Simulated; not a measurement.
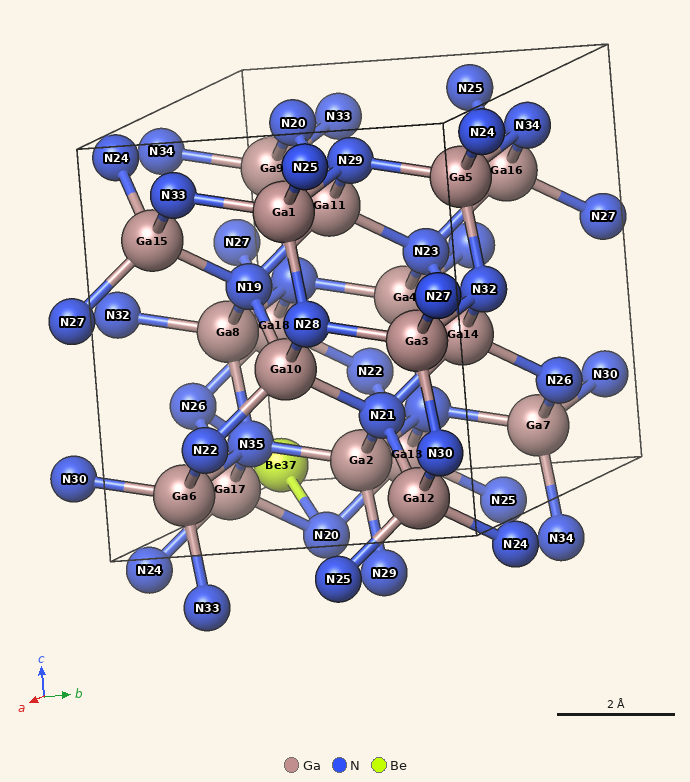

**Figure 1.** The input geometry (ball-and-stick view of the cell of the calculation, seen slightly off an axis; bonded neighbours outside the cell are drawn too; atoms are numbered from 1 in the order of the input).

**Geometry relaxation, with input and output: BeGa$_{18}$N$_{18}$ (charge +2) (part 1 of 4)**

The run: geometry relaxation of BeGa$_{18}$N$_{18}$ (defect cell, 37 atoms in the cell, total charge +2). Method and program: DFT PBE, scalar-relativistic, plane waves, PAW, no spin polarisation.

The structure derives from an entry of the Crystallography Open Database. Figures and captions count atoms from 1; the log counts them from 0 in places.

### Input file
```yaml
crystal:
  lattice:
    - [0.0, -5.5744824149, 5.2430304722]
    - [4.8276433843, 2.7872412075, 5.2430304722]
    - [-4.8276433843, 2.7872412075, 5.2430304722]
  atoms:
    - { symbol: Ga, position: [0.7774883403, 0.444155007, 0.7774883403] }
    - { symbol: Ga, position: [0.444155007, 0.444155007, 0.1108216736] }
    - { symbol: Ga, position: [0.7774883403, 0.7774883403, 0.444155007] }
    - { symbol: Ga, position: [0.1108216736, 0.444155007, 0.444155007] }
    - { symbol: Ga, position: [0.444155007, 0.7774883403, 0.7774883403] }
    - { symbol: Ga, position: [0.7774883403, 0.1108216736, 0.1108216736] }
    - { symbol: Ga, position: [0.1108216736, 0.7774883403, 0.1108216736] }
    - { symbol: Ga, position: [0.444155007, 0.1108216736, 0.444155007] }
    - { symbol: Ga, position: [0.1108216736, 0.1108216736, 0.7774883403] }
    - { symbol: Ga, position: [0.7219327847, 0.3885994514, 0.3885994514] }
    - { symbol: Ga, position: [0.3885994514, 0.3885994514, 0.7219327847] }
    - { symbol: Ga, position: [0.7219327847, 0.7219327847, 0.0552661181] }
    - { symbol: Ga, position: [0.0552661181, 0.3885994514, 0.0552661181] }
    - { symbol: Ga, position: [0.3885994514, 0.7219327847, 0.3885994514] }
    - { symbol: Ga, position: [0.7219327847, 0.0552661181, 0.7219327847] }
    - { symbol: Ga, position: [0.0552661181, 0.7219327847, 0.7219327847] }
    - { symbol: Ga, position: [0.3885994514, 0.0552661181, 0.0552661181] }
    - { symbol: Ga, position: [0.0552661181, 0.0552661181, 0.3885994514] }
    - { symbol: "N", position: [0.5697338819, 0.2364005486, 0.5697338819] }
    - { symbol: "N", position: [0.2364005486, 0.2364005486, 0.9030672153] }
    - { symbol: "N", position: [0.5697338819, 0.5697338819, 0.2364005486] }
    - { symbol: "N", position: [0.9030672153, 0.2364005486, 0.2364005486] }
    - { symbol: "N", position: [0.2364005486, 0.5697338819, 0.5697338819] }
    - { symbol: "N", position: [0.5697338819, 0.9030672153, 0.9030672153] }
    - { symbol: "N", position: [0.9030672153, 0.5697338819, 0.9030672153] }
    - { symbol: "N", position: [0.2364005486, 0.9030672153, 0.2364005486] }
    - { symbol: "N", position: [0.9030672153, 0.9030672153, 0.5697338819] }
    - { symbol: "N", position: [0.8475116597, 0.5141783264, 0.5141783264] }
    - { symbol: "N", position: [0.5141783264, 0.5141783264, 0.8475116597] }
    - { symbol: "N", position: [0.8475116597, 0.8475116597, 0.180844993] }
    - { symbol: "N", position: [0.180844993, 0.5141783264, 0.180844993] }
    - { symbol: "N", position: [0.5141783264, 0.8475116597, 0.5141783264] }
    - { symbol: "N", position: [0.8475116597, 0.180844993, 0.8475116597] }
    - { symbol: "N", position: [0.180844993, 0.8475116597, 0.8475116597] }
    - { symbol: "N", position: [0.5141783264, 0.180844993, 0.180844993] }
    - { symbol: "N", position: [0.180844993, 0.180844993, 0.5141783264] }
    - { symbol: Be, position: [0.0761132808, 0.0547719391, 0.0533947222] }
total_charge: 2
basis:
  ecutwfc: 420
  xc_grid: 2
kpoints:
  mp_grid: { grid: [2, 2, 2], shift: [0.5, 0.5, 0.5] }
hamiltonian:
  xc: pbe
scf:
  occupations: { method: gaussian, width: 0.02 }
output:
  forces: true
  stress: false
  eigenvalues: true
  write_density: true
  write_potential: true
  elf: true
  volumetric_format: npy
relax:
  adjacent_minimum: "off"
  f_tol: 0.02
  max_steps: 60
```

Run on 4 threads of Intel Xeon (Sapphire Rapids), 64 GiB of memory available, shared host.

Run as:
```bash
dft run input.yaml --threads 4 --pin off --max-ram 10240MiB --backend cpu --events-out ev --progress --plain --runs-dir out
```

### Output
```
Engine: dft, x86_64-unknown-linux-gnu
Pseudopotentials: kind: paw
Pseudopotential: Ga, paw, valence charge 13, recommended cutoff 420 eV (normal), Ga.paw
Pseudopotential: N, paw, valence charge 5, recommended cutoff 420 eV (normal), N.paw
Pseudopotential: Be, paw, valence charge 2, recommended cutoff 420 eV (normal), Be.paw
Functional definition: PBE
  parameter kappa = 0.804
  parameter beta = 0.06672455060314922
  exchange = pbe_x(kappa = kappa, mu = beta*pi^2/3)
  correlation = pbe_c(beta = beta)
Crystal: 37 atoms, lattice volume = 423.295 Å³
Basis set: ecut = 420 eV, 8267 PW (Γ), exchange–correlation on 108×108×108 points (8 copies of the dense FFT grid, shifted against one another)
Bands: 199, of which v1, the nominal top of the filled ones, is band 162 counted from 1 (161 counted from 0)
Symmetry: 1 space group operations
Space group: P1 (ITA 1), of the structure as read, at distance tolerance 7.5e-5 Å
k-points: 4 of 8 (time reversal used)
Non-local potential: Ga, projectors of the file, l = 0: 2, l = 1: 2, l = 2: 3, l = 3: 1
Non-local potential: N, projectors of the file, l = 0: 2, l = 1: 2, l = 2: 1
Non-local potential: Be, projectors of the file, l = 0: 2, l = 1: 2, l = 2: 1
PAW form: soft (Blöchl's): semilocal exchange-correlation on the pseudo side does not see the compensation charge
PAW one-centre angular grid: Ga, 590 points (default); XC on 64 Gauss nodes
PAW one-centre angular grid: N, 110 points (default); XC on 64 Gauss nodes
PAW one-centre angular grid: Be, 110 points (default); XC on 64 Gauss nodes
Initial density: superposition of atomic densities (neutral atoms scaled as one to the charged cell's electrons: chi_scale 0, normalization atom), corrected by the library's trained network
Initial wavefunctions: pseudopotential atomic-orbital guess
Functional: x = pbe(κ = 0.804, μ = 0.2195149727645171), c = pbe(β = 0.06672455060314922)
SCF iter   1: F=—  HF=-75133.376992 eV  |F-HF|=—  |Δ(HF+E_count)|=         —  Δρ=2.78e-2  dr2=2.33e0  ethr=1.77e-3  ⟨swp⟩=7.0  Hψ=2977  notcnv=0  defer=1
preconditioner: auto → Resta (q_TF=auto, 2.609 Å⁻¹)  ε∞=4.8  [insulator: Δε(μ)=2.631 eV  Ē_g=16.771 eV  σ=0.020 eV  W_gap=1.00  n_scr=130 (ndim 8)  ℏωp=32.5 eV  f_vac=0.008  D(μ)=0.00/eV (n_scr^D=0)  ε∞_Penn≈4.8]
SCF iter   2: F=—  HF=-75132.587772 eV  |F-HF|=—  |Δ(HF+E_count)|=   7.89e-1  Δρ=9.23e-3  dr2=3.69e-1  ethr=7.19e-4  ⟨swp⟩=2.0  Hψ=1509  notcnv=0  defer=131
SCF iter   3: F=—  HF=-75132.420804 eV  |F-HF|=—  |Δ(HF+E_count)|=   1.67e-1  Δρ=4.10e-3  dr2=8.01e-2  ethr=1.14e-4  ⟨swp⟩=2.8  Hψ=1268  notcnv=0  defer=131
SCF iter   4: F=—  HF=-75132.401727 eV  |F-HF|=—  |Δ(HF+E_count)|=   1.91e-2  Δρ=1.49e-3  dr2=6.12e-3  ethr=2.47e-5  ⟨swp⟩=3.0  Hψ=1327  notcnv=0  defer=131
SCF iter   5: F=—  HF=-75132.405534 eV  |F-HF|=—  |Δ(HF+E_count)|=   3.81e-3  Δρ=2.54e-4  dr2=2.99e-4  ethr=1.89e-6  ⟨swp⟩=2.0  Hψ=1461  notcnv=0  defer=131
SCF iter   6: F=—  HF=-75132.405573 eV  |F-HF|=—  |Δ(HF+E_count)|=   3.97e-5  Δρ=9.26e-5  dr2=4.22e-5  ethr=9.22e-8  ⟨swp⟩=2.0  Hψ=1301  notcnv=0  defer=131
SCF iter   7: F=—  HF=-75132.405621 eV  |F-HF|=—  |Δ(HF+E_count)|=   4.81e-5  Δρ=6.00e-5  dr2=9.94e-6  ethr=3.09e-9  ⟨swp⟩=16.8  Hψ=8005  notcnv=0
SCF iter   8: F=-75132.405615 eV  HF=-75132.405615 eV  |F-HF|=1.42e-7  |Δ(HF+E_count)|=   6.87e-6  Δρ=1.71e-5  dr2=1.10e-6  ethr=3.07e-9  ⟨swp⟩=11.0  Hψ=7249  notcnv=0
SCF 1 converged in 8 iterations: F = -75132.405615 eV  dr2 = 1.10e-6
  greatest PAW one-centre occupation: 0.996 electrons in one spin orbital (limit 2), on the Ga atom at site 8 (counted from 0), in its partial waves of l = 2
relax step   1: F+E_penalty+E_count = -75132.40561469 eV  Δ(F+E_penalty+E_count) = +0.000e0 eV  max|allowed force component| = 3.559e0 eV/Å  Δτ_max = 0.0000 Å  (8 SCF iters, dr2 threshold 1.00e-5 eV, accepted)
Initial density: handed on by an earlier stage of this run
Initial wavefunctions: those handed on with the density
iter 1 solved again at ethr=1.20e-4 eV; its pass at ethr=3.10e-3 eV (dr2=3.88e-1 eV) is discarded
SCF iter   1: F=—  HF=-75134.125275 eV  |F-HF|=—  |Δ(HF+E_count)|=         —  Δρ=1.50e-2  dr2=3.68e-1  ethr=1.20e-4  ⟨swp⟩=1.0  Hψ=2813  notcnv=0  defer=119
preconditioner: auto → Resta (q_TF=auto, 2.609 Å⁻¹)  ε∞=5.0  [insulator: Δε(μ)=2.884 eV  Ē_g=16.265 eV  σ=0.020 eV  W_gap=1.00  n_scr=130 (ndim 8)  ℏωp=32.5 eV  f_vac=0.013  D(μ)=0.00/eV (n_scr^D=0)  ε∞_Penn≈5.0]
SCF iter   2: F=—  HF=-75134.029833 eV  |F-HF|=—  |Δ(HF+E_count)|=   9.54e-2  Δρ=7.17e-3  dr2=8.00e-2  ethr=1.14e-4  ⟨swp⟩=2.0  Hψ=1282  notcnv=0  defer=119
SCF iter   3: F=—  HF=-75134.014140 eV  |F-HF|=—  |Δ(HF+E_count)|=   1.57e-2  Δρ=1.07e-3  dr2=4.48e-3  ethr=2.47e-5  ⟨swp⟩=2.5  Hψ=1355  notcnv=0  defer=119
SCF iter   4: F=—  HF=-75134.014042 eV  |F-HF|=—  |Δ(HF+E_count)|=   9.83e-5  Δρ=4.20e-4  dr2=8.77e-4  ethr=1.38e-6  ⟨swp⟩=2.0  Hψ=1458  notcnv=0  defer=119
SCF iter   5: F=—  HF=-75134.014127 eV  |F-HF|=—  |Δ(HF+E_count)|=   8.49e-5  Δρ=2.49e-4  dr2=2.58e-4  ethr=2.71e-7  ⟨swp⟩=2.0  Hψ=1321  notcnv=0  defer=119
SCF iter   6: F=-75134.014042 eV  HF=-75134.014041 eV  |F-HF|=7.60e-7  |Δ(HF+E_count)|=   8.54e-5  Δρ=5.47e-5  dr2=1.76e-5  ethr=3.09e-8  ⟨swp⟩=15.0  Hψ=7030  notcnv=0
SCF 2 converged in 6 iterations: F = -75134.014042 eV  dr2 = 1.76e-5
relax step   2: F+E_penalty+E_count = -75134.01404190 eV  Δ(F+E_penalty+E_count) = -1.608e0 eV  max|allowed force component| = 2.463e0 eV/Å  Δτ_max = 0.1062 Å  (6 SCF iters, dr2 threshold 1.00e-4 eV, accepted)
SCF iter   1: F=—  HF=-75134.760773 eV  |F-HF|=—  |Δ(HF+E_count)|=         —  Δρ=8.67e-3  dr2=2.04e-1  ethr=8.40e-4  ⟨swp⟩=6.0  Hψ=2338  notcnv=0  defer=119
preconditioner: auto → Resta (q_TF=auto, 2.609 Å⁻¹)  ε∞=5.0  [insulator: Δε(μ)=2.978 eV  Ē_g=16.278 eV  σ=0.020 eV  W_gap=1.00  n_scr=130 (ndim 8)  ℏωp=32.5 eV  f_vac=0.013  D(μ)=0.00/eV (n_scr^D=0)  ε∞_Penn≈5.0]
SCF iter   2: F=—  HF=-75134.710153 eV  |F-HF|=—  |Δ(HF+E_count)|=   5.06e-2  Δρ=4.27e-3  dr2=4.99e-2  ethr=6.31e-5  ⟨swp⟩=2.0  Hψ=945  notcnv=0  defer=119
SCF iter   3: F=—  HF=-75134.697358 eV  |F-HF|=—  |Δ(HF+E_count)|=   1.28e-2  Δρ=1.12e-3  dr2=6.36e-3  ethr=1.54e-5  ⟨swp⟩=2.0  Hψ=1354  notcnv=0  defer=119
SCF iter   4: F=—  HF=-75134.696360 eV  |F-HF|=—  |Δ(HF+E_count)|=   9.98e-4  Δρ=3.57e-4  dr2=4.97e-4  ethr=1.96e-6  ⟨swp⟩=2.0  Hψ=1281  notcnv=0  defer=119
SCF iter   5: F=—  HF=-75134.696345 eV  |F-HF|=—  |Δ(HF+E_count)|=   1.44e-5  Δρ=1.57e-4  dr2=1.03e-4  ethr=1.54e-7  ⟨swp⟩=2.0  Hψ=1325  notcnv=0  defer=119
SCF iter   6: F=-75134.696320 eV  HF=-75134.696319 eV  |F-HF|=1.06e-6  |Δ(HF+E_count)|=   2.66e-5  Δρ=3.47e-5  dr2=5.84e-6  ethr=3.09e-8  ⟨swp⟩=14.8  Hψ=7140  notcnv=0
SCF 3 converged in 6 iterations: F = -75134.696320 eV  dr2 = 5.84e-6
  greatest PAW one-centre occupation: 0.995 electrons in one spin orbital (limit 2), on the Ga atom at site 8 (counted from 0), in its partial waves of l = 2
relax step   3: F+E_penalty+E_count = -75134.69631977 eV  Δ(F+E_penalty+E_count) = -6.823e-1 eV  max|allowed force component| = 1.482e0 eV/Å  Δτ_max = 0.1954 Å  (6 SCF iters, dr2 threshold 1.00e-4 eV, accepted)
SCF iter   1: F=—  HF=-75135.137528 eV  |F-HF|=—  |Δ(HF+E_count)|=         —  Δρ=7.19e-3  dr2=1.35e-1  ethr=5.89e-4  ⟨swp⟩=6.0  Hψ=2342  notcnv=0  defer=122
preconditioner: auto → Resta (q_TF=auto, 2.609 Å⁻¹)  ε∞=5.0  [insulator: Δε(μ)=2.977 eV  Ē_g=16.293 eV  σ=0.020 eV  W_gap=1.00  n_scr=130 (ndim 8)  ℏωp=32.5 eV  f_vac=0.013  D(μ)=0.00/eV (n_scr^D=0)  ε∞_Penn≈5.0]
SCF iter   2: F=—  HF=-75135.107433 eV  |F-HF|=—  |Δ(HF+E_count)|=   3.01e-2  Δρ=3.64e-3  dr2=3.42e-2  ethr=4.17e-5  ⟨swp⟩=2.2  Hψ=948  notcnv=0  defer=119
SCF iter   3: F=—  HF=-75135.099699 eV  |F-HF|=—  |Δ(HF+E_count)|=   7.73e-3  Δρ=1.06e-3  dr2=5.68e-3  ethr=1.05e-5  ⟨swp⟩=2.0  Hψ=1354  notcnv=0  defer=119
SCF iter   4: F=—  HF=-75135.098674 eV  |F-HF|=—  |Δ(HF+E_count)|=   1.03e-3  Δρ=2.77e-4  dr2=3.33e-4  ethr=1.75e-6  ⟨swp⟩=2.0  Hψ=1265  notcnv=0  defer=119
SCF iter   5: F=—  HF=-75135.098634 eV  |F-HF|=—  |Δ(HF+E_count)|=   3.93e-5  Δρ=1.01e-4  dr2=4.12e-5  ethr=3.09e-8  ⟨swp⟩=16.2  Hψ=7244  notcnv=0
SCF iter   6: F=-75135.098625 eV  HF=-75135.098624 eV  |F-HF|=3.52e-7  |Δ(HF+E_count)|=   9.93e-6  Δρ=2.84e-5  dr2=3.76e-6  ethr=1.27e-8  ⟨swp⟩=11.0  Hψ=6980  notcnv=0
SCF 4 converged in 6 iterations: F = -75135.098625 eV  dr2 = 3.76e-6
relax step   4: F+E_penalty+E_count = -75135.09862467 eV  Δ(F+E_penalty+E_count) = -4.023e-1 eV  max|allowed force component| = 1.145e0 eV/Å  Δτ_max = 0.2000 Å  (6 SCF iters, dr2 threshold 1.00e-4 eV, accepted)
SCF iter   1: F=—  HF=-75135.452993 eV  |F-HF|=—  |Δ(HF+E_count)|=         —  Δρ=8.51e-3  dr2=1.82e-1  ethr=4.19e-4  ⟨swp⟩=6.5  Hψ=2668  notcnv=0  defer=110
preconditioner: auto → Resta (q_TF=auto, 2.609 Å⁻¹)  ε∞=5.0  [insulator: Δε(μ)=2.994 eV  Ē_g=16.308 eV  σ=0.020 eV  W_gap=1.00  n_scr=130 (ndim 8)  ℏωp=32.5 eV  f_vac=0.013  D(μ)=0.00/eV (n_scr^D=0)  ε∞_Penn≈5.0]
SCF iter   2: F=—  HF=-75135.410318 eV  |F-HF|=—  |Δ(HF+E_count)|=   4.27e-2  Δρ=4.09e-3  dr2=3.88e-2  ethr=5.61e-5  ⟨swp⟩=2.0  Hψ=1014  notcnv=0  defer=128
SCF iter   3: F=—  HF=-75135.402011 eV  |F-HF|=—  |Δ(HF+E_count)|=   8.31e-3  Δρ=1.15e-3  dr2=5.56e-3  ethr=1.20e-5  ⟨swp⟩=2.2  Hψ=1337  notcnv=0  defer=128
SCF iter   4: F=—  HF=-75135.401308 eV  |F-HF|=—  |Δ(HF+E_count)|=   7.03e-4  Δρ=2.80e-4  dr2=4.38e-4  ethr=1.72e-6  ⟨swp⟩=2.0  Hψ=1323  notcnv=0  defer=128
SCF iter   5: F=—  HF=-75135.401285 eV  |F-HF|=—  |Δ(HF+E_count)|=   2.38e-5  Δρ=1.14e-4  dr2=5.19e-5  ethr=3.09e-8  ⟨swp⟩=15.0  Hψ=6884  notcnv=0
SCF iter   6: F=-75135.401266 eV  HF=-75135.401266 eV  |F-HF|=4.00e-7  |Δ(HF+E_count)|=   1.90e-5  Δρ=2.92e-5  dr2=3.94e-6  ethr=1.60e-8  ⟨swp⟩=11.0  Hψ=7117  notcnv=0
SCF 5 converged in 6 iterations: F = -75135.401266 eV  dr2 = 3.94e-6
  greatest PAW one-centre occupation: 0.995 electrons in one spin orbital (limit 2), on the Ga atom at site 16 (counted from 0), in its partial waves of l = 2
relax step   5: F+E_penalty+E_count = -75135.40126597 eV  Δ(F+E_penalty+E_count) = -3.026e-1 eV  max|allowed force component| = 5.875e-1 eV/Å  Δτ_max = 0.1949 Å  (6 SCF iters, dr2 threshold 1.00e-4 eV, accepted)
SCF iter   1: F=—  HF=-75135.513886 eV  |F-HF|=—  |Δ(HF+E_count)|=         —  Δρ=8.04e-3  dr2=1.05e-1  ethr=5.95e-4  ⟨swp⟩=5.8  Hψ=2306  notcnv=0  defer=111
preconditioner: auto → Resta (q_TF=auto, 2.609 Å⁻¹)  ε∞=5.0  [insulator: Δε(μ)=2.993 eV  Ē_g=16.315 eV  σ=0.020 eV  W_gap=1.00  n_scr=130 (ndim 8)  ℏωp=32.5 eV  f_vac=0.013  D(μ)=0.00/eV (n_scr^D=0)  ε∞_Penn≈5.0]
SCF iter   2: F=—  HF=-75135.493156 eV  |F-HF|=—  |Δ(HF+E_count)|=   2.07e-2  Δρ=4.05e-3  dr2=2.88e-2  ethr=3.25e-5  ⟨swp⟩=2.0  Hψ=948  notcnv=0  defer=116
SCF iter   3: F=—  HF=-75135.489303 eV  |F-HF|=—  |Δ(HF+E_count)|=   3.85e-3  Δρ=8.24e-4  dr2=3.20e-3  ethr=8.89e-6  ⟨swp⟩=2.0  Hψ=1360  notcnv=0  defer=116
SCF iter   4: F=—  HF=-75135.488837 eV  |F-HF|=—  |Δ(HF+E_count)|=   4.66e-4  Δρ=2.72e-4  dr2=3.15e-4  ethr=9.89e-7  ⟨swp⟩=2.0  Hψ=1320  notcnv=0  defer=116
SCF iter   5: F=-75135.488792 eV  HF=-75135.488807 eV  |F-HF|=1.50e-5  |Δ(HF+E_count)|=   2.95e-5  Δρ=7.54e-5  dr2=2.45e-5  ethr=2.80e-8  ⟨swp⟩=15.0  Hψ=6751  notcnv=0
SCF 6 converged in 5 iterations: F = -75135.488792 eV  dr2 = 2.45e-5
  greatest PAW one-centre occupation: 0.996 electrons in one spin orbital (limit 2), on the Ga atom at site 16 (counted from 0), in its partial waves of l = 2
relax step   6: F+E_penalty+E_count = -75135.48879226 eV  Δ(F+E_penalty+E_count) = -8.753e-2 eV  max|allowed force component| = 3.115e-1 eV/Å  Δτ_max = 0.2000 Å  (5 SCF iters, dr2 threshold 9.08e-5 eV, accepted)
```

Run time: the PBE relaxation behind this (37 atoms in its input) needed 2.2 min (wall time) on 4 threads of Intel Xeon Platinum 8488C (Sapphire Rapids). The machine was shared with other jobs. The program was a development build.
